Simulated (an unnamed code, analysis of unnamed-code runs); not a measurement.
## K4Br2O (I4/mmm), V_K hop (3.5 Å): attempt frequency at charge −1

Aim: the prefactor of a hop in K4Br2O (I4/mmm) (V_K hop (3.5 Å), charge −1) from the modes of the moving atom at the start and at the top of a path found beforehand. Model: a cell of 28 host atoms with 1 K taken out.

Method: plane-wave PAW DFT, LDA; finite-difference force constants of the moving atom alone, in the unnamed code.

## 1. Starting point

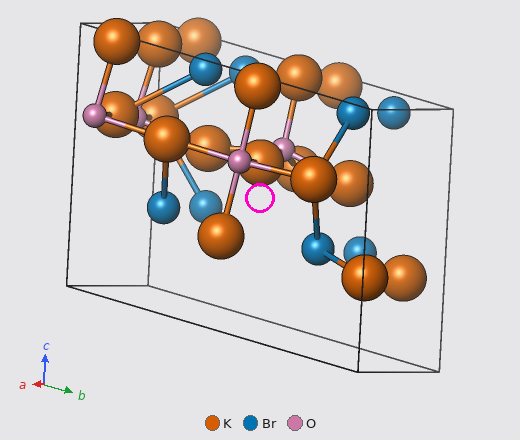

The cell as given, slightly off an axis (potassium orange, bromine blue, oxygen pink). A ring marks the middle of the ideal hop wherever no atom is near it. Bonds to atoms that aren't drawn are left out. Some periodic images of atoms are drawn too.

The cell holds 27 atoms: 15 K, 8 Br and 4 O. Its edges and angles: a = 9.977 Å, b = 9.977 Å, c = 8.716 Å, α = 106.6°, β = 106.6°, γ = 90.0°. It derives from K4Br2O (space group I4/mmm). Nearest the centre at fractional (0.586, 0.461, 0.845): K22 at 1.64 Å, O27 at 2.03 Å, K17 at 2.86 Å, K24 at 2.95 Å, Br25 at 3.13 Å, Br18 at 3.15 Å, K8 at 3.77 Å, K16 at 3.88 Å. The cell carries charge −1.

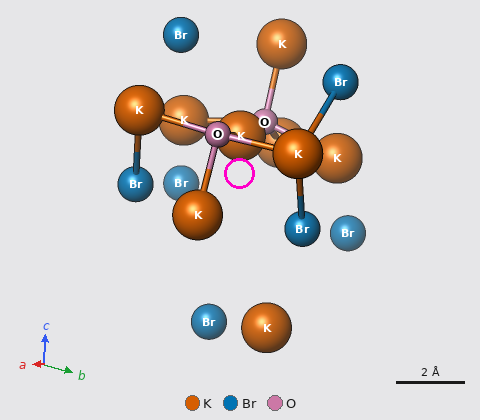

The atoms within 5 Å of the centre. A ring marks the middle of the ideal hop wherever no atom is near it. Bonds to atoms that aren't drawn are left out.

The cell's shortest repeat is 8.7 Å.

## 2. Vibrations of the moving atom at the start point

Harmonic transition-state theory takes the prefactor from the modes at the minimum and at the top. Only the moving atom is displaced, by 0.02 Å, which takes six displaced runs and a reference; the host's atoms are held.

Contents of qm1.start.modes/input.yaml:

```yaml
crystal:
  lattice:
    - [0.0, -9.97680745, 0.0]
    - [9.97680745, 0.0, 0.0]
    - [-2.49420186, 2.49420186, 7.97065116]
  atoms:
    - { symbol: K, position: [0.08544001, 0.08636831, 0.31721512] }
    - { symbol: K, position: [0.24962618, 0.00091828, -0.00076004] }
    - { symbol: K, position: [0.00012402, 0.25044935, -0.00085106] }
    - { symbol: Br, position: [0.16257791, 0.16341368, 0.71189738] }
    - { symbol: Br, position: [0.31416162, 0.31506059, 0.27441295] }
    - { symbol: O, position: [0.00214268, 0.0030013, 0.00732503] }
    - { symbol: K, position: [0.08608798, 0.57059614, 0.30665242] }
    - { symbol: K, position: [0.24969496, 0.49075151, -0.0372686] }
    - { symbol: K, position: [0.42587992, 0.91621187, 0.68805211] }
    - { symbol: K, position: [0.00366604, 0.75430285, 0.01167515] }
    - { symbol: Br, position: [0.16571244, 0.69399426, 0.71063552] }
    - { symbol: Br, position: [0.31861785, 0.82470232, 0.28724533] }
    - { symbol: O, position: [0.00013846, 0.50021035, -0.00364773] }
    - { symbol: K, position: [0.56994118, 0.08679305, 0.30664994] }
    - { symbol: K, position: [0.75346021, 0.00450517, 0.01165644] }
    - { symbol: K, position: [0.91495354, 0.42673093, 0.68806617] }
    - { symbol: K, position: [0.48997485, 0.25067824, -0.03687986] }
    - { symbol: Br, position: [0.69320073, 0.16658557, 0.71069964] }
    - { symbol: Br, position: [0.82394526, 0.31957571, 0.28727763] }
    - { symbol: O, position: [0.49935948, 0.00102164, -0.00364424] }
    - { symbol: K, position: [0.56320591, 0.56462947, 0.33553627] }
    - { symbol: K, position: [0.73858821, 0.49918731, -0.00945674] }
    - { symbol: K, position: [0.92131271, 0.92209289, 0.69219566] }
    - { symbol: K, position: [0.49819515, 0.7393797, -0.00986556] }
    - { symbol: Br, position: [0.69587555, 0.69667387, 0.72776563] }
    - { symbol: Br, position: [0.82570984, 0.82686621, 0.28753063] }
    - { symbol: O, position: [0.50833123, 0.50926966, 0.04348361] }
  symmetry: { detect: false }
total_charge: -1
basis:
  ecutwfc: 420
  xc_grid: 2
hamiltonian:
  xc: lda
kpoints:
  mp_grid: { grid: [1, 1, 1], shift: [0.25, 0.25, 0.25] }
scf:
  occupations: { method: fixed }
  max_iter: 60
phonons:
  supercell: [1, 1, 1]
  displaced_sites: [21]
  amplitude: 0.02
```

Run with:

```bash
> dft run input.yaml --threads 4 --pin off --max-ram 7536MiB --backend cpu --events-out ev --progress --plain --runs-dir out
```

Numbers of over 12 decimals in the logs are rounded to 6 here.

What it wrote:

```text
[... repeated set-up lines and file paths are left out, and long positions are rounded to six places ...]
Engine: dft, aarch64-unknown-linux-gnu
Pseudopotentials: kind: paw
Pseudopotential: K, paw, valence charge 9, recommended cutoff 420 eV (normal), K.paw
Pseudopotential: Br, paw, valence charge 7, recommended cutoff 420 eV (normal), Br.paw
Pseudopotential: O, paw, valence charge 6, recommended cutoff 420 eV (normal), O.paw
Functional definition: SPW92
  exchange = slater_x
  correlation = pw_c
Crystal: 27 atoms, lattice volume = 793.372 Å³
Basis set: ecut = 420 eV, 15519 PW (Γ), exchange–correlation on 144×144×120 points (8 copies of the dense FFT grid, shifted against one another)
Bands: 135, of which v1, the nominal top of the filled ones, is band 108 counted from 1 (107 counted from 0)
Symmetry: 1 space group operations
k-points: 1
Non-local potential: K, projectors of the file, l = 0: 3, l = 1: 2, l = 2: 2
Non-local potential: Br, projectors of the file, l = 0: 2, l = 1: 2, l = 2: 2
Non-local potential: O, projectors of the file, l = 0: 2, l = 1: 2, l = 2: 1
PAW form: soft (Blöchl's): semilocal exchange-correlation on the pseudo side does not see the compensation charge
PAW frozen core: K, regenerated for the run's functional, and the local potential with it (the file was generated under x = pbe(κ = 0.804, μ = 0.219515), c = pbe(β = 0.066725))
PAW frozen core: Br, regenerated for the run's functional, and the local potential with it (the file was generated under x = pbe(κ = 0.804, μ = 0.219515), c = pbe(β = 0.066725))
PAW frozen core: O, regenerated for the run's functional, and the local potential with it (the file was generated under x = pbe(κ = 0.804, μ = 0.219515), c = pbe(β = 0.066725))
PAW one-centre angular grid: K, 110 points (default); XC on 64 Gauss nodes
PAW one-centre angular grid: Br, 110 points (default); XC on 64 Gauss nodes
PAW one-centre angular grid: O, 110 points (default); XC on 64 Gauss nodes
Initial density: superposition of atomic densities (neutral atoms scaled as one to the charged cell's electrons: chi_scale 0, normalization atom), corrected by the library's trained network
Initial wavefunctions: pseudopotential atomic-orbital guess
Functional: x = slater, c = lda
SCF iter   1: F=—  HF=-46242.024696 eV  |F-HF|=—  |Δ(HF+E_count)|=         —  Δρ=1.18e-2  dr2=1.11e0  ethr=1.77e-3  ⟨swp⟩=5.0  Hψ=436  notcnv=0  defer=23
preconditioner: auto → Resta (q_TF=auto, 2.196 Å⁻¹)  ε∞=2.8  [insulator: Δε(μ)=1.794 eV  Ē_g=13.471 eV  n_scr=138 (ndim 8)  ℏωp=18.0 eV  f_vac=0.125  ε∞_Penn≈2.8]
SCF iter   2: F=—  HF=-46241.779184 eV  |F-HF|=—  |Δ(HF+E_count)|=   2.46e-1  Δρ=6.54e-3  dr2=3.26e-1  ethr=5.13e-4  ⟨swp⟩=2.0  Hψ=251  notcnv=0  defer=25
SCF iter   3: F=—  HF=-46241.715975 eV  |F-HF|=—  |Δ(HF+E_count)|=   6.32e-2  Δρ=3.13e-3  dr2=7.73e-2  ethr=1.51e-4  ⟨swp⟩=2.0  Hψ=200  notcnv=0  defer=25
SCF iter   4: F=—  HF=-46241.703157 eV  |F-HF|=—  |Δ(HF+E_count)|=   1.28e-2  Δρ=1.40e-3  dr2=1.77e-2  ethr=3.58e-5  ⟨swp⟩=2.0  Hψ=169  notcnv=0  defer=25
SCF iter   5: F=—  HF=-46241.700203 eV  |F-HF|=—  |Δ(HF+E_count)|=   2.95e-3  Δρ=5.86e-4  dr2=2.91e-3  ethr=8.20e-6  ⟨swp⟩=2.0  Hψ=199  notcnv=0  defer=25
SCF iter   6: F=—  HF=-46241.699728 eV  |F-HF|=—  |Δ(HF+E_count)|=   4.76e-4  Δρ=9.74e-5  dr2=1.03e-4  ethr=1.35e-6  ⟨swp⟩=2.0  Hψ=198  notcnv=0  defer=25
SCF iter   7: F=—  HF=-46241.699825 eV  |F-HF|=—  |Δ(HF+E_count)|=   9.73e-5  Δρ=3.03e-5  dr2=1.29e-5  ethr=4.75e-8  ⟨swp⟩=2.0  Hψ=150  notcnv=0  defer=22
SCF iter   8: F=—  HF=-46241.700585 eV  |F-HF|=—  |Δ(HF+E_count)|=   7.60e-4  Δρ=3.29e-5  dr2=8.73e-6  ethr=5.99e-9  ⟨swp⟩=3.0  Hψ=198  notcnv=0  defer=21
SCF iter   9: F=—  HF=-46241.700584 eV  |F-HF|=—  |Δ(HF+E_count)|=   1.04e-6  Δρ=9.26e-6  dr2=7.56e-7  ethr=4.04e-9  ⟨swp⟩=2.0  Hψ=197  notcnv=0  defer=21
SCF iter  10: F=—  HF=-46241.700584 eV  |F-HF|=—  |Δ(HF+E_count)|=   3.28e-7  Δρ=2.44e-6  dr2=8.29e-8  ethr=3.50e-10  ⟨swp⟩=2.0  Hψ=196  notcnv=0  defer=21
[...]
SCF 1 converged in 14 iterations: F = -46241.700584 eV  dr2 = 8.34e-11
  greatest PAW one-centre occupation: 0.985 electrons in one spin orbital (limit 2), on the K atom at site 2 (counted from 0), in its partial waves of l = 0
Initial density: handed on by an earlier stage of this run
Initial wavefunctions: those handed on with the density
[...]
SCF 2 converged in 9 iterations: F = -46241.700369 eV  dr2 = 9.56e-11
[...]
SCF 3 converged in 7 iterations: F = -46241.700284 eV  dr2 = 3.10e-11
[...]
SCF 4 converged in 10 iterations: F = -46241.699518 eV  dr2 = 1.43e-11
[...]
SCF 5 converged in 6 iterations: F = -46241.699608 eV  dr2 = 4.33e-11
[...]
SCF iter   9: F=—  HF=-46241.700464 eV  |F-HF|=—  |Δ(HF+E_count)|=  5.60e-10  Δρ=2.73e-7  dr2=5.74e-10  ethr=1.00e-12  ⟨swp⟩=5.0  Hψ=448  notcnv=0
SCF iter  10: F=-46241.700464 eV  HF=-46241.700464 eV  |F-HF|=7.28e-12  |Δ(HF+E_count)|=  8.73e-11  Δρ=4.71e-8  dr2=2.27e-11  ethr=1.00e-12  ⟨swp⟩=4.0  Hψ=443  notcnv=0
SCF 6 converged in 10 iterations: F = -46241.700464 eV  dr2 = 2.27e-11
iter 1 solved again at ethr=1.60e-9 eV; its pass at ethr=3.10e-3 eV (dr2=3.45e-6 eV) is discarded
SCF iter   1: F=—  HF=-46241.700288 eV  |F-HF|=—  |Δ(HF+E_count)|=         —  Δρ=1.22e-5  dr2=9.72e-7  ethr=1.60e-9  ⟨swp⟩=4.0  Hψ=494  notcnv=0  defer=21
SCF iter   2: F=—  HF=-46241.700288 eV  |F-HF|=—  |Δ(HF+E_count)|=   2.99e-7  Δρ=5.39e-6  dr2=1.81e-7  ethr=4.50e-10  ⟨swp⟩=2.0  Hψ=215  notcnv=0  defer=21
SCF iter   3: F=—  HF=-46241.700288 eV  |F-HF|=—  |Δ(HF+E_count)|=   3.08e-8  Δρ=3.64e-6  dr2=1.04e-7  ethr=8.36e-11  ⟨swp⟩=2.0  Hψ=215  notcnv=0  defer=21
SCF iter   4: F=—  HF=-46241.700288 eV  |F-HF|=—  |Δ(HF+E_count)|=   1.74e-8  Δρ=1.07e-6  dr2=7.97e-9  ethr=4.80e-11  ⟨swp⟩=2.0  Hψ=198  notcnv=0  defer=21
SCF iter   5: F=—  HF=-46241.700288 eV  |F-HF|=—  |Δ(HF+E_count)|=  3.78e-10  Δρ=2.83e-7  dr2=7.18e-10  ethr=3.69e-12  ⟨swp⟩=2.0  Hψ=214  notcnv=0  defer=21
SCF iter   6: F=—  HF=-46241.700288 eV  |F-HF|=—  |Δ(HF+E_count)|=  4.37e-11  Δρ=2.09e-7  dr2=3.43e-10  ethr=1.00e-12  ⟨swp⟩=2.0  Hψ=198  notcnv=0  defer=21
SCF iter   7: F=-46241.700288 eV  HF=-46241.700288 eV  |F-HF|=7.28e-12  |Δ(HF+E_count)|=  2.91e-11  Δρ=5.18e-8  dr2=2.39e-11  ethr=1.00e-12  ⟨swp⟩=3.0  Hψ=393  notcnv=0
SCF 7 converged in 7 iterations: F = -46241.700288 eV  dr2 = 2.39e-11
SCF converged after 14 iterations
Free energy (F): -46241.700584 eV
Harris-Foulkes:  -46241.700584 eV  (|F-HF|=5.82e-11)
Internal energy: -46241.700584 eV  (E = F + TS)
E sigma→0 (E₀):  -46241.700584 eV
Fermi energy:    4.171979 eV
--- Per-component energies (eV) ---
  E_band       = -1721.538664
  E_kinetic    = 5602.671332
  E_local      = -14285.075160  (includes V_loc(G=0)·N_el)
  E_nonlocal   = 1008.916427
  E_hartree    = 5173.329975
  E_xc         = -4396.172158
  E_vxc        = -3692.853569  (∫ρ·V_xc dr)
  E_paw        = -29013.920811  (= ΣΔE_a)
  E_vpaw       = -701.867725  (= ΣTr[D̂ρ^β])
  E_aug_tail   = 0.009727  (compensation charges beyond the density's cutoff)
  E_ewald      = -10337.362191
  E_core_change = 5.902275  (= ΣΔE_core)
  E_smearing   = -0.000000  (= −TS)
  E_closure    = -0.000000  (closes the sum)
  E_deformation_potential = -10.811809  (in the stress; not in F)
  Σ components = -46241.700584   (vs F -46241.700584, Δ=0.00e0)
--- Forces (eV/Å), atoms counted from 1 ---
  atom   1  K      0.00056586    -0.00027309    -0.00059303
  atom   2  K     -0.00049724     0.00084350     0.00038807
  [... 5 atoms left out ...]
  atom   8  K      0.00125790    -0.00187491    -0.00332333
  [... 4 atoms left out ...]
  atom  13  O     -0.00003188     0.00052267     0.00269040
  [... 2 atoms left out ...]
  atom  16  K     -0.00675224     0.00206948    -0.00155496
  atom  17  K      0.00202495    -0.00156950    -0.00373742
  atom  18  Br    -0.00339169     0.00392306     0.00118942
  [... 2 atoms left out ...]
  atom  21  K     -0.00067601     0.00003182     0.00669524
  atom  22  K      0.00213844    -0.00195841     0.00434546
  [... 1 atom left out ...]
  atom  24  K      0.00175941    -0.00235106     0.00444594
  atom  25  Br     0.00277280    -0.00223122     0.00040300
  [... 1 atom left out ...]
  atom  27  O     -0.00377570     0.00509178    -0.00466278
  max |Σ_I F_I| component: 2.59e-7 eV/Å
--- Band table (eV) ---
  k-point 0: bands = ["-25.9735", "-25.9722", "-25.8959", "-25.8958", [... 127 left out ...] "9.2259", "9.2637", "9.3408", "9.3891"]
--- Phonons: 6 displaced members + reference (amplitude 0.02 Å, Σ member SCF iterations 49) ---
  symmetry images taken by strict's conditions (phonons.symmetry_images: auto; settled by no image being taken that strict refuses)
  force constants formed among 1 of 27 sites (K 21); the other 26 at rest. The modes move the named sites alone.
  the frequencies, the zero-point energy and the sums are of the block with the acoustic sum rule laid on its rows. Row sums over every site: 4.4e-5 eV/Å² at the most
  transpose residual: 4.0e-4 eV/Å²
  largest component of a force at the reference: 4.3e-3 eV/Å on a named site, 8.2e-3 eV/Å on a site at rest
  frequencies among the named sites at Γ of the cell (cm⁻¹): 80.76 95.35 190.02
  unstable modes among the named sites: 0
  frequencies as built, with no sum rule (cm⁻¹): 80.76 95.35 190.02
  zero-point energy: 0.022697 eV/cell   skipped modes (ω ≤ 0): 0
  not written: the harmonic force-constant file, the file of eigenvectors (these modes' are written with the force constants), the density of states and the dispersion, which are of every site
```

Run time: 54 s. Hardware: 4 threads of Arm Neoverse N1, shared host; peak memory 0.86 GiB.

Reading the cycles: dr2 is the Hartree energy of the density residual (eV), the measure of convergence; HF is the Harris–Foulkes estimate of the energy, which meets the free energy F at convergence.

Numbers from this step:

- free energy: -46241.7006 eV
- frequencies of moving atom: 80.76, 95.35, 190.0 cm⁻¹ (negative: imaginary)

The three modes are 81, 95 and 190 cm⁻¹: all real, a minimum for this atom with the others held.

## 3. Vibrations of the moving atom at the top of the path

The same at the top, where the mode along the path should be imaginary.

Contents of qm1.top.modes/input.yaml:

```yaml
crystal:
  lattice:
    - [0.0, -9.97680745, 0.0]
    - [9.97680745, 0.0, 0.0]
    - [-2.49420186, 2.49420186, 7.97065116]
  atoms:
    - { symbol: K, position: [0.08271206, 0.08219326, 0.31838683] }
    - { symbol: K, position: [0.24255219, 0.00752197, 0.00718609] }
    - { symbol: K, position: [-0.03178612, 0.25754918, 0.00263906] }
[... 4 atom lines left out ...]
    - { symbol: K, position: [0.26664639, 0.49334578, 0.0305281] }
[... 1 atom line left out ...]
    - { symbol: K, position: [-0.02257746, 0.74718575, -0.00838387] }
[... 2 atom lines left out ...]
    - { symbol: O, position: [0.00934806, 0.5000186, -0.00588551] }
[... 2 atom lines left out ...]
    - { symbol: K, position: [0.96876407, 0.4257346, 0.69454504] }
    - { symbol: K, position: [0.49752786, 0.24917803, -0.00276194] }
    - { symbol: Br, position: [0.67321165, 0.13890836, 0.70450946] }
[... 2 atom lines left out ...]
    - { symbol: K, position: [0.64310897, 0.57790148, 0.29853341] }
    - { symbol: K, position: [0.59253511, 0.44551069, -0.22870853] }
[... 1 atom line left out ...]
    - { symbol: K, position: [0.47685825, 0.74195151, -0.01681946] }
    - { symbol: Br, position: [0.67839073, 0.71167183, 0.69093679] }
[... 1 atom line left out ...]
    - { symbol: O, position: [0.50986923, 0.50252349, 0.01052599] }
  symmetry: { detect: false }
total_charge: -1
basis:
  ecutwfc: 420
  xc_grid: 2
hamiltonian:
  xc: lda
kpoints:
  mp_grid: { grid: [1, 1, 1], shift: [0.25, 0.25, 0.25] }
scf:
  occupations: { method: fixed }
  max_iter: 60
phonons:
  supercell: [1, 1, 1]
  displaced_sites: [21]
  amplitude: 0.02
```

What it wrote:

```text
[...]
Crystal: 27 atoms, lattice volume = 793.372 Å³
Basis set: ecut = 420 eV, 15519 PW (Γ), exchange–correlation on 144×144×120 points (8 copies of the dense FFT grid, shifted against one another)
Bands: 135, of which v1, the nominal top of the filled ones, is band 108 counted from 1 (107 counted from 0)
[... 1 set-up line as in the run before ...]
k-points: 1
[...]
SCF iter   1: F=—  HF=-46241.633423 eV  |F-HF|=—  |Δ(HF+E_count)|=         —  Δρ=1.19e-2  dr2=1.12e0  ethr=1.77e-3  ⟨swp⟩=5.0  Hψ=433  notcnv=0  defer=23
[...]
SCF iter  13: F=-46241.308501 eV  HF=-46241.308501 eV  |F-HF|=2.18e-10  |Δ(HF+E_count)|=  3.64e-10  Δρ=2.11e-7  dr2=3.54e-10  ethr=1.00e-12  ⟨swp⟩=3.0  Hψ=429  notcnv=0
SCF 1 converged in 13 iterations: F = -46241.308501 eV  dr2 = 3.54e-10
[...]
SCF iter   9: F=-46241.307767 eV  HF=-46241.307767 eV  |F-HF|=7.28e-12  |Δ(HF+E_count)|=  8.00e-11  Δρ=5.37e-8  dr2=2.68e-11  ethr=1.00e-12  ⟨swp⟩=4.0  Hψ=414  notcnv=0
SCF 2 converged in 9 iterations: F = -46241.307767 eV  dr2 = 2.68e-11
[...]
SCF iter   7: F=-46241.307920 eV  HF=-46241.307920 eV  |F-HF|=1.46e-11  |Δ(HF+E_count)|=  2.91e-11  Δρ=3.86e-8  dr2=9.85e-12  ethr=1.00e-12  ⟨swp⟩=5.0  Hψ=424  notcnv=0
SCF 3 converged in 7 iterations: F = -46241.307920 eV  dr2 = 9.85e-12
[...]
SCF iter  10: F=-46241.308165 eV  HF=-46241.308165 eV  |F-HF|=7.28e-12  |Δ(HF+E_count)|=  1.89e-10  Δρ=5.89e-8  dr2=3.28e-11  ethr=1.00e-12  ⟨swp⟩=4.0  Hψ=433  notcnv=0
SCF 4 converged in 10 iterations: F = -46241.308165 eV  dr2 = 3.28e-11
[...]
SCF iter   7: F=-46241.308077 eV  HF=-46241.308077 eV  |F-HF|=7.28e-12  |Δ(HF+E_count)|=  3.64e-11  Δρ=5.20e-8  dr2=2.43e-11  ethr=1.00e-12  ⟨swp⟩=3.0  Hψ=378  notcnv=0
SCF 5 converged in 7 iterations: F = -46241.308077 eV  dr2 = 2.43e-11
[...]
SCF iter  10: F=-46241.307959 eV  HF=-46241.307959 eV  |F-HF|=2.18e-11  |Δ(HF+E_count)|=  1.82e-10  Δρ=5.90e-8  dr2=3.21e-11  ethr=1.00e-12  ⟨swp⟩=4.0  Hψ=424  notcnv=0
SCF 6 converged in 10 iterations: F = -46241.307959 eV  dr2 = 3.21e-11
[...]
SCF iter   7: F=-46241.307945 eV  HF=-46241.307945 eV  |F-HF|=0.00e0  |Δ(HF+E_count)|=    0.00e0  Δρ=6.15e-8  dr2=3.15e-11  ethr=1.00e-12  ⟨swp⟩=4.0  Hψ=417  notcnv=0
SCF 7 converged in 7 iterations: F = -46241.307945 eV  dr2 = 3.15e-11
SCF converged after 13 iterations
Free energy (F): -46241.308501 eV
[...]
Internal energy: -46241.308501 eV  (E = F + TS)
E sigma→0 (E₀):  -46241.308501 eV
Fermi energy:    4.168584 eV
[...]
--- Forces (eV/Å), atoms counted from 1 ---
  atom   1  K     -0.00015395    -0.00000904     0.00178868
  atom   2  K      0.00193323    -0.00046683    -0.00202428
  [... 5 atoms left out ...]
  atom   8  K     -0.00243579    -0.00005604    -0.00272601
  [... 4 atoms left out ...]
  atom  13  O     -0.00046303     0.00141001     0.00280912
  [... 2 atoms left out ...]
  atom  16  K     -0.00099138    -0.00046915     0.00120479
  atom  17  K      0.00055293    -0.00107777    -0.00039763
  atom  18  Br    -0.00060095     0.00002595    -0.00033109
  [... 2 atoms left out ...]
  atom  21  K      0.00030806    -0.00060552     0.00145330
  atom  22  K     -0.00386290     0.00233076     0.00092312
  [... 1 atom left out ...]
  atom  24  K     -0.00029557     0.00227471    -0.00095275
  atom  25  Br     0.00277204    -0.00118434    -0.00039665
  [... 1 atom left out ...]
  atom  27  O      0.00111423    -0.00127589    -0.00194441
  max |Σ_I F_I| component: 1.38e-6 eV/Å
--- Band table (eV) ---
[...]
transpose residual: 5.3e-4 eV/Å²
[...]
frequencies among the named sites at Γ of the cell (cm⁻¹): -25.60 151.22 181.50
  unstable modes among the named sites: 1
  frequencies as built, with no sum rule (cm⁻¹): -25.60 151.22 181.50
  zero-point energy: 0.020626 eV/cell   skipped modes (ω ≤ 0): 1, of them read as no rigid motion or as one in doubt: 1 (1.000e0 modes/cell left out, lowest -25.60 cm⁻¹)
[...]
```

It took 53 s on 4 threads; peak memory 0.87 GiB; 3.4 min of CPU time.

Numbers from this step:

- free energy: -46241.3085 eV
- frequencies of moving atom: -25.60, 151.2, 181.5 cm⁻¹ (negative: imaginary)

The three modes are 26i, 151 and 182 cm⁻¹: one imaginary, a saddle of first order for this atom with the others held.

## 4. Attempt frequency and hop rate

Analysis of the runs above: harmonic transition-state theory from the moving atom's modes alone (Vineyard), LDA.

It gives:

| Property | Result |
| --- | --- |
| attempt frequency | 1.598 THz |

Hop rate against temperature:

```csv
temperature (K),hop rate (1/s)
200,211
300,4.1e5
400,1.8e7
600,8.1e8
800,5.4e9
1000,1.7e10
```

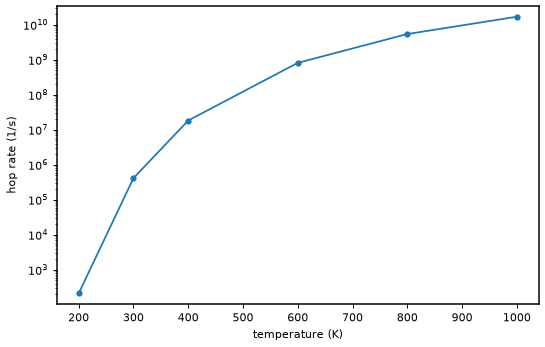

Hop rate, plotted against temperature.

## 5. Summary of results

* attempt frequency (attempt frequency and hop rate): 1.60 THz

The attempt frequency, the product of the three frequencies at the start over that of the two real ones at the top (Vineyard), is 1.6 THz. With the barrier of 0.39 eV it gives 8.1e+08 hops a second at 600 K along this one path; equivalent neighbouring sites multiply that. The host's atoms were held, though they move along the path too, so the prefactor is rough. What this leaves open: one k-point off the zone centre stands for the whole zone; periodic copies of the defect are only 8.7 Å apart.

[Logs are printed without paths, hosts, clocks, repeated set-up lines and the standing remarks that a program may print on its own settings, such as how far it seeks lower states.]

[Hosts, paths, dates, database ids (printed as entryN), source tags and the programs' standing remarks are cut or masked in the printed files.]
